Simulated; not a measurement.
# K3LuCl6: single-point calculation

System: K3LuCl6 (10 atoms in the cell).
Method: DFT PBE+U, scalar-relativistic, plane waves, PAW, Ueff = 7 eV on Cl p, no spin polarisation.

The structure derives from a Materials Project entry. It belongs to a series of runs on one base structure; here: band edges sought over the zone.

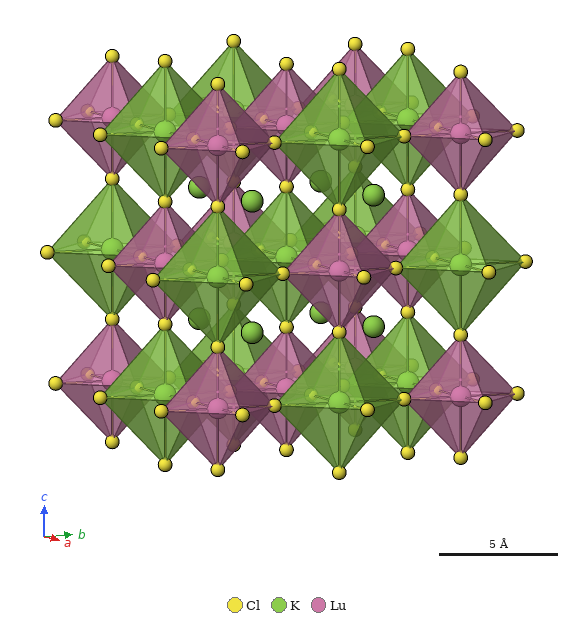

The input geometry (polyhedral view of the cell 4 times as large as that of the calculation, set on its symmetry axes, seen slightly off an axis; polyhedra are completed across the faces of the cell). An atom can appear more than once, as a periodic image.

**The input**
```yaml
crystal:
  lattice:
    - [0.0, 5.6504416964, 5.6504416964]
    - [5.6504416964, 0.0, 5.6504416964]
    - [5.6504416964, 5.6504416964, 0.0]
  atoms:
    - { symbol: Cl, position: [0.7669758422, 0.2330241578, 0.2330241578] }
    - { symbol: Cl, position: [0.2330241578, 0.2330241578, 0.7669758422] }
    - { symbol: Cl, position: [0.2330241578, 0.7669758422, 0.7669758422] }
    - { symbol: Cl, position: [0.2330241578, 0.7669758422, 0.2330241578] }
    - { symbol: Cl, position: [0.7669758422, 0.2330241578, 0.7669758422] }
    - { symbol: Cl, position: [0.7669758422, 0.7669758422, 0.2330241578] }
    - { symbol: K, position: [0.75, 0.75, 0.75] }
    - { symbol: K, position: [0.25, 0.25, 0.25] }
    - { symbol: K, position: [0.5, 0.5, 0.5] }
    - { symbol: Lu, position: [0.0, 0.0, 0.0] }
basis:
  ecutwfc: 420
  xc_grid: 2
kpoints:
  mp_grid: { grid: [4, 4, 4] }
  band_path: { path: [VBM, CBM], npoints: 2 }
hamiltonian:
  xc: pbe
  hubbard: { sites: [{ species: Cl, l: p, u_eff: 7.0 }] }
scf:
  occupations: { method: gaussian, width: 0.02 }
output:
  forces: true
  stress: true
  eigenvalues: true
```

Launched with:
```bash
dft run input.yaml --threads 8 --pin off --max-ram 14336MiB --backend cpu --events-out ev --progress --plain --runs-dir out
```

**The program's output**
```
Cl: projections on atomic orbitals take those of the free atom [Ne] 3s2 3p5, of charge +0.00 (hamiltonian.pseudopotentials.projection_atoms); the dataset's partial waves leave at most 2.1e-7 of an orbital's norm unspanned inside its sphere
K: projections on atomic orbitals take those of the free atom [Ne] 3s2 3p6 4s1, of charge +0.00 (hamiltonian.pseudopotentials.projection_atoms); the dataset's partial waves leave at most 2.3e-7 of an orbital's norm unspanned inside its sphere
Lu: projections on atomic orbitals take those of the free atom [Kr 4d10] 4f14 5s2 5p6 5d1 6s2, of charge +0.00 (hamiltonian.pseudopotentials.projection_atoms); the dataset's partial waves leave at most 5.1e-5 of an orbital's norm unspanned inside its sphere
Engine: dft, x86_64-unknown-linux-gnu
Pseudopotentials: kind: paw
Pseudopotential: Cl, paw, valence charge 7, recommended cutoff 420 eV (normal), Cl.paw
Pseudopotential: K, paw, valence charge 9, recommended cutoff 420 eV (normal), K.paw
Pseudopotential: Lu, paw, valence charge 25, recommended cutoff 420 eV (normal), Lu.paw
Functional definition: PBE
  parameter kappa = 0.804
  parameter beta = 0.06672455060314922
  exchange = pbe_x(kappa = kappa, mu = beta*pi^2/3)
  correlation = pbe_c(beta = beta)
Crystal: 10 atoms, lattice volume = 360.809 Å³
Basis set: ecut = 420 eV, 7119 PW (Γ), exchange–correlation on 108×108×108 points (8 copies of the dense FFT grid, shifted against one another)
Bands: 57, of which v1, the nominal top of the filled ones, is band 47 counted from 1 (46 counted from 0)
Symmetry: 48 space group operations
Space group: Fm-3m (ITA 225), of the structure as read, at distance tolerance 7.1e-5 Å
k-points: 8 of 64
Non-local potential: Cl, projectors of the file, l = 0: 2, l = 1: 2, l = 2: 2
Non-local potential: K, projectors of the file, l = 0: 3, l = 1: 2, l = 2: 2
Non-local potential: Lu, projectors of the file, l = 0: 3, l = 1: 2, l = 2: 2, l = 3: 3
PAW form: soft (Blöchl's): semilocal exchange-correlation on the pseudo side does not see the compensation charge
PAW one-centre angular grid: Cl, 110 points (default); XC on 64 Gauss nodes
PAW one-centre angular grid: K, 110 points (default); XC on 64 Gauss nodes
PAW one-centre angular grid: Lu, 590 points (default); XC on 64 Gauss nodes
Initial density: superposition of atomic densities (chi_scale 0.1, normalization cell, long waves of neutral atoms under a Hubbard term (reshape's long-wave potential 0.01 eV rms, cloud 3.05 Å wide))
Initial wavefunctions: pseudopotential atomic-orbital guess
Functional: x = pbe(κ = 0.804, μ = 0.2195149727645171), c = pbe(β = 0.06672455060314922)
SCF iter   1: F=—  HF=-25839.931632 eV  |F-HF|=—  |Δ(HF+E_count)|=         —  Δρ=5.05e-2  dr2=1.18e1  ethr=3.10e-3  ⟨swp⟩=8.5  Hψ=1935  notcnv=0
preconditioner: auto → Resta (q_TF=auto, 2.180 Å⁻¹)  ε∞=2.8  [insulator: Δε(μ)=4.223 eV  Ē_g=13.166 eV  σ=0.020 eV  W_gap=1.00  n_scr=58 (ndim 8)  ℏωp=17.5 eV  f_vac=0.041  D(μ)=0.00/eV (n_scr^D=0)  ε∞_Penn≈2.8]
SCF iter   2: F=—  HF=-25837.094243 eV  |F-HF|=—  |Δ(HF+E_count)|=    2.84e0  Δρ=1.41e-2  dr2=1.28e0  ethr=3.10e-3  ⟨swp⟩=4.0  Hψ=1220  notcnv=0  defer=38
SCF iter   3: F=—  HF=-25837.007848 eV  |F-HF|=—  |Δ(HF+E_count)|=   8.64e-2  Δρ=1.04e-2  dr2=5.12e-1  ethr=1.36e-3  ⟨swp⟩=4.8  Hψ=1005  notcnv=0  defer=38
SCF iter   4: F=—  HF=-25836.944293 eV  |F-HF|=—  |Δ(HF+E_count)|=   6.36e-2  Δρ=4.58e-3  dr2=8.60e-2  ethr=5.45e-4  ⟨swp⟩=3.0  Hψ=1006  notcnv=0  defer=38
SCF iter   5: F=—  HF=-25836.985288 eV  |F-HF|=—  |Δ(HF+E_count)|=   4.10e-2  Δρ=1.34e-3  dr2=1.24e-2  ethr=9.15e-5  ⟨swp⟩=2.4  Hψ=959  notcnv=0  defer=38
SCF iter   6: F=—  HF=-25836.987553 eV  |F-HF|=—  |Δ(HF+E_count)|=   2.26e-3  Δρ=2.45e-4  dr2=2.71e-4  ethr=1.32e-5  ⟨swp⟩=3.0  Hψ=872  notcnv=0  defer=38
SCF iter   7: F=—  HF=-25836.987977 eV  |F-HF|=—  |Δ(HF+E_count)|=   4.24e-4  Δρ=9.96e-5  dr2=4.60e-5  ethr=2.88e-7  ⟨swp⟩=2.0  Hψ=835  notcnv=0  defer=38
SCF iter   8: F=—  HF=-25836.987914 eV  |F-HF|=—  |Δ(HF+E_count)|=   6.31e-5  Δρ=1.90e-5  dr2=3.04e-6  ethr=4.90e-8  ⟨swp⟩=2.1  Hψ=836  notcnv=0  defer=38
SCF iter   9: F=—  HF=-25836.987915 eV  |F-HF|=—  |Δ(HF+E_count)|=   8.17e-7  Δρ=6.73e-6  dr2=3.81e-7  ethr=3.24e-9  ⟨swp⟩=2.0  Hψ=794  notcnv=0  defer=38
SCF iter  10: F=-25836.987915 eV  HF=-25836.987915 eV  |F-HF|=1.80e-9  |Δ(HF+E_count)|=   9.59e-8  Δρ=1.33e-6  dr2=1.37e-8  ethr=1.06e-10  ⟨swp⟩=17.1  Hψ=2810  notcnv=0
SCF 1 converged in 10 iterations: F = -25836.987915 eV  dr2 = 1.37e-8
  greatest PAW one-centre occupation: 0.997 electrons in one spin orbital (limit 2), on the Lu atom at site 9 (counted from 0), in its partial waves of l = 0
```

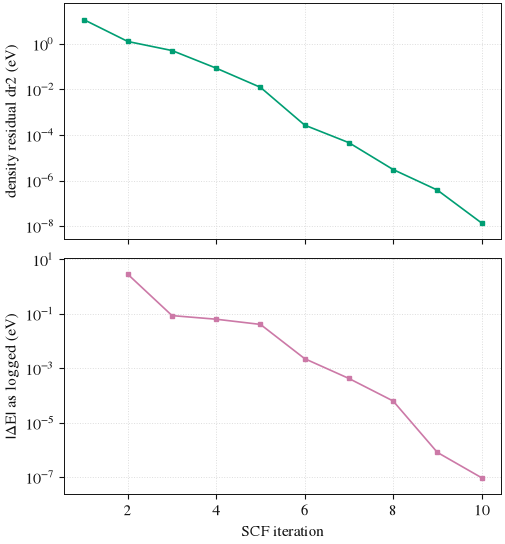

Convergence of the self-consistent field: density residual dr2 and size of the energy change against the SCF iteration. The residual falls at every step.

```
NSCF: frozen V_eff on 16 k-points
NSCF: frozen V_eff on 16 k-points
NSCF: frozen V_eff on 16 k-points
NSCF: frozen V_eff on 6 k-points
NSCF: frozen V_eff on 2 k-points
NSCF: frozen V_eff on 2 k-points
NSCF: frozen V_eff on 3 k-points
SCF converged after 10 iterations
Free energy (F): -25836.987915 eV
Harris-Foulkes:  -25836.987915 eV  (|F-HF|=1.80e-9)
Internal energy: -25836.987915 eV  (E = F + TS)
E sigma→0 (E₀):  -25836.987915 eV
Fermi energy:    1.411028 eV
--- Per-component energies (eV) ---
  E_band       = -928.832911
  E_kinetic    = 2153.476711
  E_local      = -13946.188385  (includes V_loc(G=0)·N_el)
  E_nonlocal   = 784.505540
  E_hartree    = 5695.360569
  E_xc         = -1270.587847
  E_vxc        = -1490.005627  (∫ρ·V_xc dr)
  E_hubbard    = 5.280615  (on-site DFT+U / exact-exchange correction)
  E_vhub       = -109.863390  (the Hubbard potential's part of the band-sum identity)
  E_paw        = -13674.831666  (= ΣΔE_a)
  E_vpaw       = 288.523559  (= ΣTr[D̂ρ^β])
  E_aug_tail   = 0.000551  (compensation charges beyond the density's cutoff)
  E_ewald      = -5584.004004
  E_smearing   = -0.000000  (= −TS)
  E_closure    = -0.000000  (closes the sum)
  Σ components = -25836.987915   (vs F -25836.987915, Δ=0.00e0)
--- Forces (eV/Å), atoms counted from 1 ---
  atom   1  Cl     0.00242451    -0.00000000     0.00000000
  atom   2  Cl    -0.00000000    -0.00000000     0.00242451
  atom   3  Cl    -0.00242451     0.00000000     0.00000000
  atom   4  Cl     0.00000000     0.00242451     0.00000000
  atom   5  Cl    -0.00000000    -0.00242451    -0.00000000
  atom   6  Cl     0.00000000    -0.00000000    -0.00242451
  atom   7  K      0.00000000     0.00000000     0.00000000
  atom   8  K      0.00000000    -0.00000000     0.00000000
  atom   9  K      0.00000000    -0.00000000     0.00000000
  atom  10  Lu    -0.00000000    -0.00000000     0.00000000
  max |Σ_I F_I| component: 5.06e-19 eV/Å
--- Stress (GPa, compression-positive) ---
       -0.015613       0.000000       0.000000
        0.000000      -0.015613       0.000000
       -0.000000       0.000000      -0.015613
  P = ⅓ Tr σ = -0.0156 GPa (-0.156 kbar)
--- Band table (eV; the first three rows and the last of 8) ---
  k-point 0: bands = ["-55.0590", "-28.2506", "-28.2503", "-26.4535", "-25.6712", "-25.6712", "-25.6712", "-11.7994", "-11.7001", "-11.7001", "-11.7001", "-11.6964", "-11.6964", "-11.6964", "-11.4901", "-11.4901", "-11.4901", "-11.4417", "-11.4417", "-9.9344", "-9.9344", "-9.9344", "-4.2227", "-3.7709", "-3.7709", "-3.7709", "-3.7003", "-3.7003", "-3.7003", "-3.6689", "-3.5120", "-3.5120", "-3.5120", "-3.4916", "-3.4916", "-3.4916", "-3.2482", "-3.2482", "-2.7158", "-2.7158", "-2.7158", "-2.3605", "-2.3605", "-2.3605", "-2.2969", "-2.2969", "-2.2969", "5.1189", "5.1189", "5.1189", "5.1495", "6.7096", "7.2809", "7.2809", "7.7410", "7.7410", "7.8608"]
  k-point 1: bands = ["-55.0581", "-28.2509", "-28.2507", "-26.4536", "-25.6714", "-25.6714", "-25.6713", "-11.8262", "-11.7089", "-11.7029", "-11.7029", "-11.6997", "-11.6997", "-11.6716", "-11.5107", "-11.5107", "-11.4646", "-11.4174", "-11.4174", "-9.9505", "-9.9331", "-9.9331", "-4.1255", "-3.7855", "-3.7758", "-3.7758", "-3.7057", "-3.7057", "-3.6988", "-3.6689", "-3.5292", "-3.4721", "-3.4721", "-3.4225", "-3.4225", "-3.3962", "-3.2200", "-3.2200", "-2.7967", "-2.7967", "-2.6726", "-2.5186", "-2.4168", "-2.4168", "-2.3762", "-2.3762", "-2.3488", "5.1987", "5.2074", "5.2074", "5.4916", "6.8004", "7.3189", "7.3189", "7.8425", "7.9350", "7.9350"]
  k-point 2: bands = ["-55.0570", "-28.2514", "-28.2510", "-26.4537", "-25.6717", "-25.6717", "-25.6714", "-11.8459", "-11.7150", "-11.7048", "-11.7048", "-11.7043", "-11.7043", "-11.6534", "-11.5221", "-11.5221", "-11.4406", "-11.4020", "-11.4020", "-9.9673", "-9.9317", "-9.9317", "-3.9726", "-3.8338", "-3.7807", "-3.7807", "-3.7099", "-3.7099", "-3.6973", "-3.6689", "-3.5524", "-3.4105", "-3.4105", "-3.3564", "-3.3564", "-3.2832", "-3.1730", "-3.1730", "-2.9113", "-2.9113", "-2.7053", "-2.6076", "-2.4698", "-2.4698", "-2.4627", "-2.4627", "-2.4225", "5.2728", "5.2965", "5.2965", "6.2606", "6.3712", "7.3758", "7.3758", "8.0615", "8.2477", "8.3613"]
  k-point 7: bands = ["-55.0567", "-28.2515", "-28.2515", "-26.4548", "-25.6717", "-25.6713", "-25.6713", "-11.8336", "-11.7297", "-11.7108", "-11.7108", "-11.6931", "-11.6930", "-11.6325", "-11.4937", "-11.4824", "-11.4824", "-11.4663", "-11.4031", "-9.9438", "-9.9305", "-9.9305", "-4.0374", "-3.7996", "-3.7737", "-3.7737", "-3.7052", "-3.7052", "-3.7048", "-3.6689", "-3.5004", "-3.3341", "-3.3309", "-3.3309", "-3.3131", "-3.3131", "-3.2483", "-3.1686", "-2.8414", "-2.8414", "-2.7787", "-2.6631", "-2.5525", "-2.5258", "-2.5258", "-2.4397", "-2.4397", "5.3108", "5.3108", "5.4086", "6.7660", "6.7660", "6.9124", "7.2371", "7.3948", "7.8447", "8.5836"]
Occupation matrices written to [file]
```

**Summary**

- outcome: converged
- space group (tolerance 0.01 Å): Fm-3m (225)
- electrons treated: 94
- free energy: −25836.9879 eV
- Fermi energy: 1.411 eV
- gap on the k-point mesh: 7.42 eV
- gap on the band path: 7.42 eV
- pressure: −0.02 GPa
- largest force (length of the vector): 0.002 eV/Å
- hardware: 8 threads of Intel Xeon (Granite Rapids), 32 GiB of memory available, shared host
- wall time: 4.2 s (CPU time 27 s)
- peak memory: 1.3 GiB
